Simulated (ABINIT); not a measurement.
# The band structure of KCl

Sylvite (KCl) (space group Fm3̄m, No. 225); a = 6.293 Å. The plot shows bands calculated in ABINIT with the PBE functional (a plane-wave cutoff of 898 eV). Dots are the computed points. Zero is the top of the valence band.

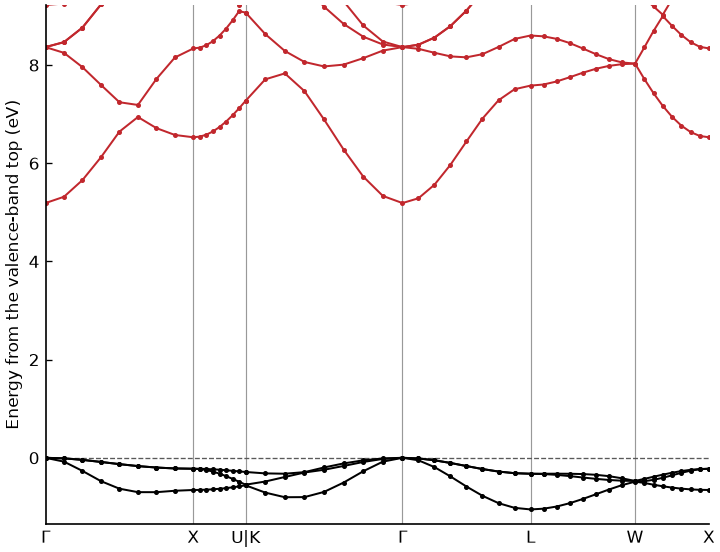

Both band edges lie at Γ on this path. The gap is 5.19 eV and direct on this path, to within 0.01 eV. The uppermost set of filled bands, three in number, spans 1.1 eV on these lines. Gaps from PBE tend to fall short of measured ones, often by a third or more.

Measured cost of this study's runs, whether or not they are used above (ABINIT, PBE, KCl, 2 atoms, cutoff 33 Ha), all on 4 MPI ranks of Intel Xeon 6975P-C (Granite Rapids), shared host:

| run | k-mesh | wall time |
| --- | --- | --- |
| SCF | 6×6×6 | 6.5 s |
| bands | – | 13 s |

Each time is that of one step. Some steps read the files of earlier runs, which need not all be listed here.
